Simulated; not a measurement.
# Relaxation around an O vacancy in HfO₂

An O vacancy in HfO₂, a crystal with space group P2₁/c: charge state +1, in a supercell of 47 atoms whose total spin moment was set to 1 μB. The atoms were relaxed with r²SCAN.

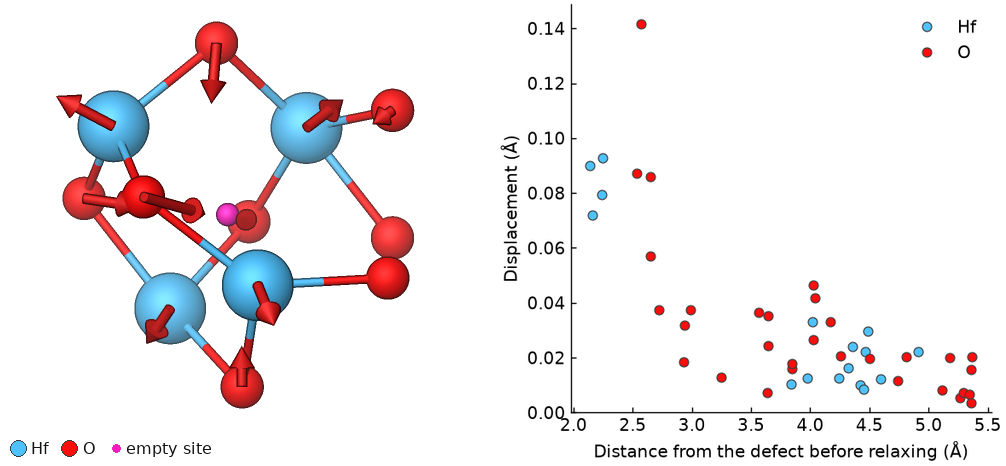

Left: the surroundings of the defect before relaxing, with arrows 11 times as long as the displacements. Right: how far each atom moves.

The nearest neighbours of the empty site are four Hf. Their distance from it grows from 2.20 to 2.28 Å on average. Two O from farther out come as near as that, 2.43–2.45 Å away. The largest displacement is 0.14 Å; beyond 4.2 Å, half the shortest distance between a defect and its periodic image, no atom moves by more than 0.03 Å.

Run time: 4.1 min on 4 threads of Arm Neoverse V2, shared host (relaxation of atoms, r2SCAN, spin-polarised, Hf16O31, 47 atoms, charge +1, k-mesh 1×1×1, cutoff 500 eV).
